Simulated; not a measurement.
Run report: C$_{2}$H$_{6}$IIn, molecular dynamics

- system: C$_{2}$H$_{6}$IIn
- method: RKS PBE/def2-SVP

The geometry comes from this level: PBE0-D4/def2-SVP. Figures and captions count atoms from 1; the log counts them from 0 in places.

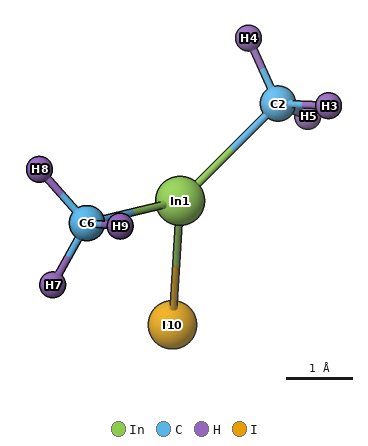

**Figure 1.** The input geometry (ball-and-stick view, seen at a tilt; atoms are numbered from 1 in the order of the input). Sticks mark near contacts. Bond lengths as drawn: C–H 1.10 Å, C–In 2.15 Å and I–In 2.72 Å.

Input file
```yaml
crystal:
  periodic: [false, false, false]
  atoms:
    - {symbol: In, position_ang: [-0.239147, -0.408219, -0.002110]}
    - {symbol: C, position_ang: [1.892963, -0.703623, -0.001599]}
    - {symbol: H, position_ang: [2.325910, -0.304163, 0.928025]}
    - {symbol: H, position_ang: [2.350009, -0.175878, -0.852013]}
    - {symbol: H, position_ang: [2.110451, -1.777286, -0.073786]}
    - {symbol: C, position_ang: [-1.539303, 1.307210, 0.004590]}
    - {symbol: H, position_ang: [-2.582403, 0.971728, 0.072888]}
    - {symbol: H, position_ang: [-1.400331, 1.884075, -0.922308]}
    - {symbol: H, position_ang: [-1.304389, 1.960364, 0.858293]}
    - {symbol: I, position_ang: [-1.613761, -2.754207, -0.011989]}
basis:
  gaussian: {orbitals: def2-SVP}
hamiltonian: {xc: {name: PBE}}
md: {timestep: 2 fs, n_steps: 15, ensemble: nve, temperature: 300, initial_velocities: maxwell_boltzmann, seed: 12}
scf: {omitted_lower_state_checks: [starts]}
```

Hardware: 4 threads of Arm Neoverse V1, 23 GiB of memory available, shared host.

Launch command:
```bash
dft run in.yaml --threads 4 --pin off --events-out ev --progress --plain --max-ram 3916MiB
```

What the program printed
```
Functional definition: PBE
  name "PBE"
  cite "Perdew, Burke & Ernzerhof, Phys. Rev. Lett. 77, 3865 (1996) doi:10.1103/PhysRevLett.77.3865"
  parent pbe
  parameter kappa = 0.804
  parameter beta = 0.06672455060314922
  exchange = pbe_x(kappa = kappa, mu = beta*pi^2/3)
  correlation = pbe_c(beta = beta)
these checks for a lower state are left out or cut short: starts
1296 factors; their error is unknown
mean field evaluation 1: about -15426.9424 eV, gradient 7.8e1 eV
mean field evaluation 2: about -15399.5175 eV, gradient 1.1e2 eV
mean field evaluation 4: about -15442.4951 eV, gradient 8.6e0 eV
mean field evaluation 8: about -15442.7411 eV, gradient 1.7e-1 eV
mean field evaluation 16: about -15442.7411 eV, gradient 6.2e-5 eV
mean field -15442.74114091 eV, -567.5102694627 hartree, gradient 6.2e-5 eV, S^2 0.000000; 0 other end points of the search recorded, 0 dependent functions left out
the calculation of the forces begins
reference -15442.74118436 eV, -567.5102710593 hartree; 32, 32 occupied and 78, 78 virtual orbitals, 1296 factors
md step     0: t =     0.00 fs  T =   300.0 K  F+E_penalty+E_count = -15442.74114091 eV  E_kin = 0.310224 eV  conserved = -15442.43091692 eV  (25 SCF iters)
these checks for a lower state are left out or cut short: starts, cluster_reference, orbital_swaps, neighbouring_geometries, increment
1296 factors; their error is unknown
mean field -15442.65119973 eV, -567.5069641850 hartree, gradient 2.1e-5 eV, S^2 0.000000; 0 other end points of the search recorded, 0 dependent functions left out
[... from here on the field's lines of each further geometry are left out, up to the last ...]
md step     1: t =     2.00 fs  T =   240.1 K  F+E_penalty+E_count = -15442.65119973 eV  E_kin = 0.248236 eV  conserved = -15442.40296367 eV  (28 SCF iters)
md step     2: t =     4.00 fs  T =   229.7 K  F+E_penalty+E_count = -15442.65900508 eV  E_kin = 0.237511 eV  conserved = -15442.42149438 eV  (29 SCF iters)
md step     3: t =     6.00 fs  T =   187.2 K  F+E_penalty+E_count = -15442.60785291 eV  E_kin = 0.193560 eV  conserved = -15442.41429308 eV  (29 SCF iters)
md step     4: t =     8.00 fs  T =   166.0 K  F+E_penalty+E_count = -15442.57516728 eV  E_kin = 0.171708 eV  conserved = -15442.40345969 eV  (28 SCF iters)
md step     5: t =    10.00 fs  T =   229.7 K  F+E_penalty+E_count = -15442.66671648 eV  E_kin = 0.237485 eV  conserved = -15442.42923190 eV  (29 SCF iters)
md step     6: t =    12.00 fs  T =   204.9 K  F+E_penalty+E_count = -15442.61428147 eV  E_kin = 0.211867 eV  conserved = -15442.40241494 eV  (29 SCF iters)
md step     7: t =    14.00 fs  T =   234.6 K  F+E_penalty+E_count = -15442.66709375 eV  E_kin = 0.242608 eV  conserved = -15442.42448564 eV  (29 SCF iters)
md step     8: t =    16.00 fs  T =   204.4 K  F+E_penalty+E_count = -15442.62849507 eV  E_kin = 0.211386 eV  conserved = -15442.41710883 eV  (29 SCF iters)
md step     9: t =    18.00 fs  T =   156.6 K  F+E_penalty+E_count = -15442.56600065 eV  E_kin = 0.161966 eV  conserved = -15442.40403480 eV  (29 SCF iters)
md step    10: t =    20.00 fs  T =   190.2 K  F+E_penalty+E_count = -15442.62515458 eV  E_kin = 0.196687 eV  conserved = -15442.42846737 eV  (29 SCF iters)
md step    11: t =    22.00 fs  T =   146.6 K  F+E_penalty+E_count = -15442.55230987 eV  E_kin = 0.151648 eV  conserved = -15442.40066223 eV  (28 SCF iters)
md step    12: t =    24.00 fs  T =   189.8 K  F+E_penalty+E_count = -15442.61886782 eV  E_kin = 0.196254 eV  conserved = -15442.42261382 eV  (29 SCF iters)
md step    13: t =    26.00 fs  T =   201.8 K  F+E_penalty+E_count = -15442.62788428 eV  E_kin = 0.208692 eV  conserved = -15442.41919215 eV  (29 SCF iters)
md step    14: t =    28.00 fs  T =   174.9 K  F+E_penalty+E_count = -15442.58644522 eV  E_kin = 0.180869 eV  conserved = -15442.40557623 eV  (29 SCF iters)
the calculation of the forces begins
reference -15442.65502602 eV, -567.5071047986 hartree; 32, 32 occupied and 78, 78 virtual orbitals, 1296 factors
these checks for a lower state are left out or cut short: starts
1296 factors; their error is unknown
mean field -15442.65498268 eV, -567.5071032061 hartree, gradient 2.1e-5 eV, S^2 0.000000; 0 other end points of the search recorded, 0 dependent functions left out
the calculation of the forces begins
reference -15442.65502602 eV, -567.5071047986 hartree; 32, 32 occupied and 78, 78 virtual orbitals, 1296 factors
md step    15: t =    30.00 fs  T =   219.1 K  F+E_penalty+E_count = -15442.65498268 eV  E_kin = 0.226617 eV  conserved = -15442.42836572 eV  (12 SCF iters)
```

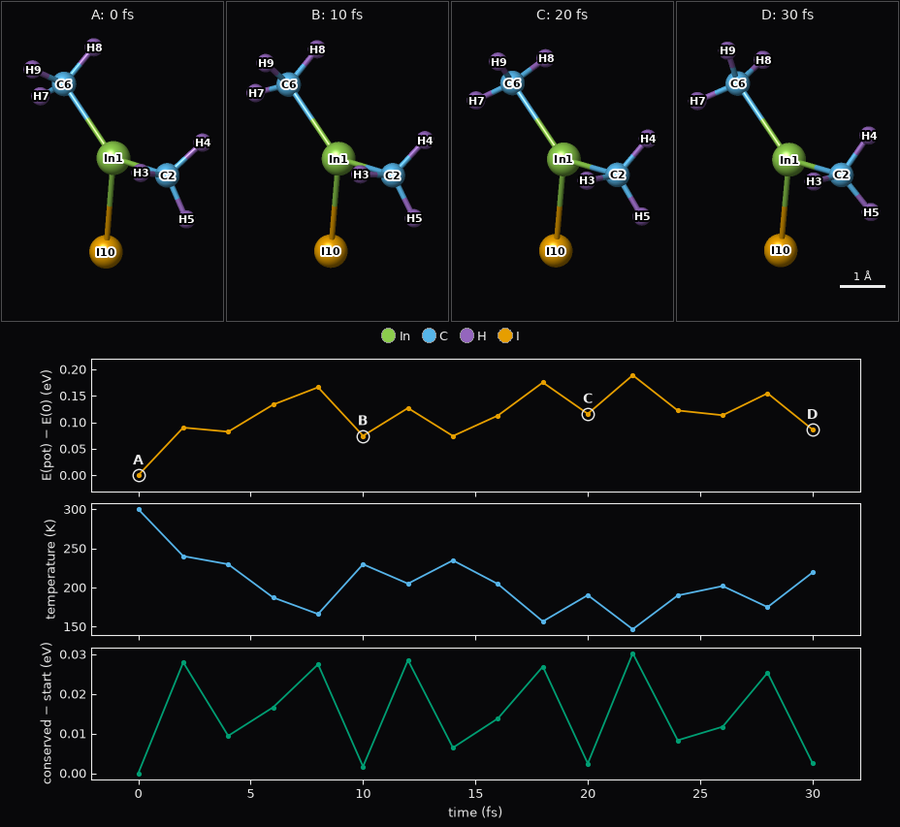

**Figure 2.** Frames of the molecular dynamics (ball-and-stick, seen at a tilt) above the curves, on which the letters mark them. The trajectory kept here has 16 frames over 30 fs. The temperature starts at 300 K, ranges from 147 to 300 K and averages 185 K over the second half. The potential energy ends 0.086 eV above its first value. The conserved quantity stays within 0.03 eV. After an unweighted best fit of the last frame on the first, the root-mean-square displacement is 0.37 Å, and H9 has moved furthest (0.60 Å).

```
Total energy: -15442.65502602 eV, -567.5071047986 hartree
Atom 0 at    -0.257690    -0.454802    -0.012191 Å, force     0.697624     1.206181     0.173146 eV/Å
Atom 1 at     1.932381    -0.674771     0.059798 Å, force    -0.279987     0.437100    -0.823690 eV/Å
Atom 2 at     2.328916    -0.474075     1.057449 Å, force     0.062681    -0.143454     0.555123 eV/Å
Atom 3 at     2.404643     0.073757    -0.617276 Å, force    -0.170889    -0.095484     0.019136 eV/Å
Atom 4 at     2.181941    -1.680192    -0.307204 Å, force     0.141978    -0.243730     0.141293 eV/Å
Atom 5 at    -1.556604     1.323089     0.027215 Å, force    -0.097760     0.189565    -0.289581 eV/Å
Atom 6 at    -2.438498     1.061028     0.652757 Å, force     0.170394     0.165247    -0.004286 eV/Å
Atom 7 at    -1.934618     1.523683    -1.006503 Å, force     0.120262    -0.150172     0.223979 eV/Å
Atom 8 at    -1.057415     2.262483     0.379425 Å, force    -0.125171    -0.481147     0.033642 eV/Å
Atom 9 at    -1.598964    -2.717945    -0.011993 Å, force    -0.519131    -0.884104    -0.028762 eV/Å
Dipole moment:     0.281418     0.473988    -0.019613 e Å
Checks for a lower state left out: starts
```

Trajectory as extended XYZ (Å, eV, eV/Å), 16 frames, from step=0 to step=15
```
10
Properties=species:S:1:pos:R:3:forces:R:3 step=0 time_fs=0.0 energy=-15442.74114 temperature=300.0
In   -0.2391   -0.4082   -0.0021    0.0291   0.0498   0.0041
C     1.8930   -0.7036   -0.0016    0.0396  -0.0232  -0.0034
H     2.3259   -0.3042    0.9280    0.0790   0.0970   0.2197
H     2.3500   -0.1759   -0.8520    0.0872   0.1286  -0.2017
H     2.1105   -1.7773   -0.0738    0.0531  -0.2517  -0.0168
C    -1.5393    1.3072    0.0046   -0.0395   0.0235   0.0004
H    -2.5824    0.9717    0.0729   -0.2454  -0.0772   0.0154
H    -1.4003    1.8841   -0.9223    0.0443   0.1192  -0.2189
H    -1.3044    1.9604    0.8583    0.0710   0.1364   0.2025
I    -1.6138   -2.7542   -0.0120   -0.1185  -0.2023  -0.0013
10
Properties=species:S:1:pos:R:3:forces:R:3 step=1 time_fs=2.0 energy=-15442.65120 temperature=240.1
In   -0.2408   -0.4122   -0.0024    0.0474   0.0893  -0.0784
C     1.8971   -0.7012   -0.0049   -0.2362  -1.4379   1.6787
H     2.2968   -0.2793    0.9611   -0.1482  -0.3873  -0.4344
H     2.3558   -0.1681   -0.7984    0.7053   0.8413  -1.3760
H     2.1182   -1.8129   -0.0942   -0.1126   0.9596   0.1761
C    -1.5398    1.2987    0.0069   -0.0609   0.1987  -0.5017
H    -2.5907    1.0242    0.1119   -0.4460  -0.3079   0.0831
H    -1.4469    1.8909   -0.9203    0.1258  -0.0810  -0.2895
H    -1.2846    1.9902    0.8033    0.2694   0.3807   0.7360
I    -1.6122   -2.7507   -0.0120   -0.1440  -0.2554   0.0061
10
Properties=species:S:1:pos:R:3:forces:R:3 step=2 time_fs=4.0 energy=-15442.65900 temperature=229.7
In   -0.2425   -0.4162   -0.0028    0.0779   0.1262  -0.1527
C     1.9006   -0.7035   -0.0028    0.1877  -0.5449   0.7720
H     2.2620   -0.2692    0.9775   -0.0810  -0.5344  -0.5169
H     2.3886   -0.1282   -0.7975    0.1051   0.1333  -0.3868
H     2.1216   -1.8118   -0.1079   -0.0540   0.9425   0.2281
C    -1.5406    1.2909    0.0076   -0.4855   0.9933  -0.2110
H    -2.6161    1.0648    0.1542    0.1248  -0.2912   0.0666
H    -1.4887    1.8946   -0.9293    0.1625  -0.3650  -0.1009
H    -1.2544    2.0346    0.7766    0.1354  -0.1457   0.2904
I    -1.6106   -2.7472   -0.0120   -0.1729  -0.3140   0.0113
10
Properties=species:S:1:pos:R:3:forces:R:3 step=3 time_fs=6.0 energy=-15442.60785 temperature=187.2
In   -0.2442   -0.4202   -0.0032    0.1126   0.1733  -0.2118
C     1.9046   -0.7074    0.0018    0.3266   1.2933  -0.7514
H     2.2241   -0.2796    0.9742    0.2080  -0.3057   0.0395
H     2.4254   -0.0832   -0.8114   -0.6277  -0.7328   0.7492
H     2.1229   -1.7747   -0.1128    0.1999  -0.2376   0.1082
C    -1.5428    1.2862    0.0076   -0.7637   1.6826   0.2673
H    -2.6367    1.0943    0.1990    0.6578  -0.2635  -0.0010
H    -1.5243    1.8843   -0.9423    0.1840  -0.5012   0.0305
H    -1.2191    2.0734    0.7609   -0.0915  -0.7306  -0.2452
I    -1.6091   -2.7439   -0.0120   -0.2061  -0.3779   0.0147
10
Properties=species:S:1:pos:R:3:forces:R:3 step=4 time_fs=8.0 energy=-15442.57517 temperature=166.0
In   -0.2458   -0.4240   -0.0037    0.1368   0.2413  -0.2453
C     1.9097   -0.7073    0.0040   -0.0790   2.0168  -1.2791
H     2.1941   -0.3017    0.9724    0.4500   0.0024   0.6652
H     2.4381   -0.0662   -0.7966   -0.6857  -0.7938   0.8224
H     2.1319   -1.7466   -0.1136    0.3702  -1.1832  -0.0327
C    -1.5476    1.2870    0.0085   -0.5546   1.6066   0.4050
H    -2.6321    1.1137    0.2437    0.5549  -0.3150  -0.0068
H    -1.5528    1.8548   -0.9540    0.1761  -0.4054  -0.0698
H    -1.1872    2.0843    0.7359   -0.1276  -0.7252  -0.2761
I    -1.6077   -2.7407   -0.0121   -0.2413  -0.4444   0.0173
10
Properties=species:S:1:pos:R:3:forces:R:3 step=5 time_fs=10.0 energy=-15442.66672 temperature=229.7
In   -0.2474   -0.4278   -0.0043    0.1497   0.3250  -0.2480
C     1.9145   -0.7006    0.0021   -0.4883   0.2623  -0.0611
H     2.1814   -0.3238    0.9960    0.3792  -0.0399   0.3983
H     2.4246   -0.0796   -0.7503    0.0157   0.0636  -0.1892
H     2.1551   -1.7638   -0.1157    0.1036  -0.2207   0.0328
C    -1.5541    1.2929    0.0107   -0.0269   0.8109   0.0438
H    -2.6063    1.1211    0.2882   -0.0844  -0.4015   0.0952
H    -1.5745    1.8099   -0.9684    0.1194  -0.1993  -0.2597
H    -1.1603    2.0673    0.7003    0.1082  -0.0894   0.1686
I    -1.6063   -2.7376   -0.0121   -0.2762  -0.5111   0.0192
10
Properties=species:S:1:pos:R:3:forces:R:3 step=6 time_fs=12.0 energy=-15442.61428 temperature=204.9
In   -0.2489   -0.4315   -0.0049    0.1721   0.4088  -0.2243
C     1.9178   -0.6931    0.0000   -0.8422  -1.6722   1.8168
H     2.1832   -0.3473    1.0349    0.1597  -0.2053  -0.4072
H     2.4118   -0.0905   -0.7112    0.8655   1.0871  -1.3220
H     2.1823   -1.7895   -0.1165   -0.2136   0.8706   0.0812
C    -1.5607    1.3014    0.0131    0.2493  -0.0478  -0.4687
H    -2.5837    1.1130    0.3363   -0.4764  -0.3879   0.1521
H    -1.5917    1.7572   -0.9928    0.0260  -0.0624  -0.2046
H    -1.1292    2.0470    0.6711    0.3703   0.5861   0.5576
I    -1.6050   -2.7346   -0.0121   -0.3107  -0.5770   0.0192
10
Properties=species:S:1:pos:R:3:forces:R:3 step=7 time_fs=14.0 energy=-15442.66709 temperature=234.6
In   -0.2504   -0.4351   -0.0057    0.2070   0.4916  -0.1827
C     1.9183   -0.6910    0.0037   -0.0920  -0.9098   1.1905
H     2.1911   -0.3787    1.0581    0.0670  -0.1248  -0.7020
H     2.4320   -0.0599   -0.7228    0.2323   0.3034  -0.3121
H     2.2012   -1.7818   -0.1142   -0.2633   0.8151  -0.0247
C    -1.5665    1.3098    0.0139    0.2151  -0.1792  -0.2303
H    -2.5794    1.0901    0.3903   -0.0474  -0.1574  -0.0490
H    -1.6079    1.7022   -1.0250   -0.0669   0.0094   0.1312
H    -1.0839    2.0491    0.6633    0.0958   0.3950   0.1633
I    -1.6039   -2.7318   -0.0121   -0.3477  -0.6434   0.0156
10
Properties=species:S:1:pos:R:3:forces:R:3 step=8 time_fs=16.0 energy=-15442.62850 temperature=204.4
In   -0.2518   -0.4385   -0.0064    0.2637   0.5828  -0.1314
C     1.9186   -0.6918    0.0112    0.4175   0.8893  -0.2473
H     2.2016   -0.4149    1.0546    0.1387   0.1674  -0.2507
H     2.4612   -0.0176   -0.7463   -0.6017  -0.7133   0.8893
H     2.2101   -1.7429   -0.1128   -0.0388  -0.2642  -0.2589
C    -1.5716    1.3176    0.0140    0.3007  -0.0422   0.3778
H    -2.5768    1.0612    0.4423    0.4935   0.1335  -0.3235
H    -1.6267    1.6476   -1.0522   -0.1335   0.1124   0.4156
H    -1.0350    2.0663    0.6618   -0.4556  -0.1597  -0.4807
I    -1.6028   -2.7293   -0.0120   -0.3846  -0.7059   0.0097
10
Properties=species:S:1:pos:R:3:forces:R:3 step=9 time_fs=18.0 energy=-15442.56600 temperature=156.6
In   -0.2531   -0.4417   -0.0073    0.3385   0.6790  -0.0735
C     1.9201   -0.6897    0.0180    0.2015   1.5139  -0.9039
H     2.2174   -0.4447    1.0414    0.2537   0.4203   0.4485
H     2.4673   -0.0026   -0.7358   -0.7050  -0.8032   0.9887
H     2.2175   -1.7142   -0.1214    0.1296  -1.0613  -0.4301
C    -1.5758    1.3253    0.0153    0.5656  -0.2319   0.5681
H    -2.5554    1.0374    0.4820    0.4699   0.2629  -0.3628
H    -1.6506    1.5973   -1.0634   -0.1748   0.2506   0.4013
H    -1.0035    2.0774    0.6418   -0.6618  -0.2721  -0.6396
I    -1.6018   -2.7269   -0.0120   -0.4173  -0.7582   0.0032
10
Properties=species:S:1:pos:R:3:forces:R:3 step=10 time_fs=20.0 energy=-15442.62515 temperature=190.2
In   -0.2543   -0.4446   -0.0081    0.4148   0.7774  -0.0145
C     1.9224   -0.6828    0.0218   -0.1354  -0.1697  -0.0565
H     2.2429   -0.4584    1.0454    0.1475   0.3438   0.4116
H     2.4464   -0.0184   -0.6874   -0.0278   0.1118  -0.0293
H     2.2299   -1.7260   -0.1464   -0.1355  -0.2317  -0.2624
C    -1.5781    1.3322    0.0184    0.8308  -0.7760   0.1378
H    -2.5160    1.0237    0.5078   -0.1138   0.1702  -0.0826
H    -1.6811    1.5565   -1.0593   -0.2050   0.3581   0.1305
H    -0.9974    2.0781    0.5974   -0.3327   0.2136  -0.2322
I    -1.6010   -2.7248   -0.0120   -0.4430  -0.7974  -0.0025
10
Properties=species:S:1:pos:R:3:forces:R:3 step=11 time_fs=22.0 energy=-15442.55231 temperature=146.6
In   -0.2553   -0.4473   -0.0090    0.4872   0.8834   0.0378
C     1.9242   -0.6764    0.0255   -0.4890  -2.0592   1.5085
H     2.2741   -0.4589    1.0651   -0.1451   0.0713  -0.2240
H     2.4245   -0.0299   -0.6401    0.8441   1.2822  -1.2882
H     2.2370   -1.7468   -0.1815   -0.3873   0.7372   0.0256
C    -1.5778    1.3366    0.0220    0.8137  -1.3747  -0.4815
H    -2.4809    1.0165    0.5305   -0.6224   0.0478   0.2362
H    -1.7196    1.5295   -1.0502   -0.2242   0.3750  -0.1106
H    -1.0040    2.0870    0.5440    0.1864   0.8629   0.3038
I    -1.6003   -2.7229   -0.0120   -0.4633  -0.8259  -0.0076
10
Properties=species:S:1:pos:R:3:forces:R:3 step=12 time_fs=24.0 energy=-15442.61887 temperature=189.8
In   -0.2562   -0.4497   -0.0098    0.5462   0.9970   0.0793
C     1.9244   -0.6766    0.0340    0.2331  -1.0576   0.8059
H     2.2997   -0.4567    1.0763   -0.2951  -0.1031  -0.5011
H     2.4348    0.0076   -0.6422    0.1838   0.4363  -0.4589
H     2.2294   -1.7393   -0.2155   -0.3135   0.7278   0.1421
C    -1.5748    1.3366    0.0240    0.6386  -1.2054  -0.3572
H    -2.4697    1.0111    0.5621   -0.3495   0.1790   0.1523
H    -1.7666    1.5168   -1.0453   -0.1955   0.2951  -0.0614
H    -1.0034    2.1289    0.5023    0.0347   0.5816   0.2130
I    -1.5997   -2.7213   -0.0120   -0.4827  -0.8507  -0.0139
10
Properties=species:S:1:pos:R:3:forces:R:3 step=13 time_fs=26.0 energy=-15442.62788 temperature=201.8
In   -0.2569   -0.4518   -0.0107    0.6053   1.1010   0.1096
C     1.9254   -0.6803    0.0451    0.6469   1.0421  -0.5518
H     2.3140   -0.4584    1.0683   -0.1948  -0.1210  -0.1624
H     2.4522    0.0619   -0.6618   -0.6809  -0.7725   0.6759
H     2.2097   -1.7040   -0.2442    0.0184  -0.1740  -0.0008
C    -1.5698    1.3327    0.0249    0.4247  -0.3944   0.0638
H    -2.4718    1.0126    0.5996    0.2553   0.3943  -0.1584
H    -1.8210    1.5154   -1.0428   -0.0864   0.1501   0.2162
H    -1.0015    2.1931    0.4688   -0.4886  -0.3548  -0.1719
I    -1.5993   -2.7199   -0.0120   -0.4999  -0.8708  -0.0202
10
Properties=species:S:1:pos:R:3:forces:R:3 step=14 time_fs=28.0 energy=-15442.58645 temperature=174.9
In   -0.2574   -0.4535   -0.0115    0.6624   1.1726   0.1384
C     1.9285   -0.6806    0.0544    0.2596   1.8905  -1.2205
H     2.3208   -0.4648    1.0540    0.0324  -0.0758   0.4615
H     2.4436    0.0866   -0.6556   -0.7909  -0.9819   0.8373
H     2.1908   -1.6753   -0.2729    0.2651  -0.8767  -0.1478
C    -1.5634    1.3276    0.0259    0.1382   0.1965   0.0647
H    -2.4642    1.0292    0.6311    0.4727   0.3991  -0.2557
H    -1.8788    1.5198   -1.0320    0.0526  -0.0129   0.3851
H    -1.0184    2.2436    0.4286   -0.5800  -0.8294  -0.2375
I    -1.5991   -2.7188   -0.0120   -0.5121  -0.8819  -0.0254
10
Properties=species:S:1:pos:R:3:forces:R:3 step=15 time_fs=30.0 energy=-15442.65498 temperature=219.1
In   -0.2577   -0.4548   -0.0122    0.6976   1.2062   0.1731
C     1.9324   -0.6748    0.0598   -0.2800   0.4371  -0.8237
H     2.3289   -0.4741    1.0574    0.0627  -0.1435   0.5551
H     2.4046    0.0738   -0.6173   -0.1709  -0.0955   0.0191
H     2.1819   -1.6802   -0.3072    0.1420  -0.2437   0.1413
C    -1.5566    1.3231    0.0272   -0.0978   0.1896  -0.2896
H    -2.4385    1.0610    0.6528    0.1704   0.1652  -0.0043
H    -1.9346    1.5237   -1.0065    0.1203  -0.1502   0.2240
H    -1.0574    2.2625    0.3794   -0.1252  -0.4811   0.0336
I    -1.5990   -2.7179   -0.0120   -0.5191  -0.8841  -0.0288
```

Key numbers

| quantity | value |
| --- | --- |
| outcome | finished |
| mean temperature over the second half | 185 K |
| trajectory | 15 steps, 30 fs |
| ensemble | nve |
| temperature in the input | 300 K |
| time step | 2 fs |
| potential energy (last step) | −15442.6550 eV |
| SCF solution under orbital rotations (last step) | stable |
| largest force (length of the vector) (last step) | 1.404 eV/Å |
| dipole moment (last step) | 2.65 D |
| wall time | 19 s (CPU time 69 s) |
| peak memory | 0.39 GiB |

Notes

So short a trajectory is not equilibrated.
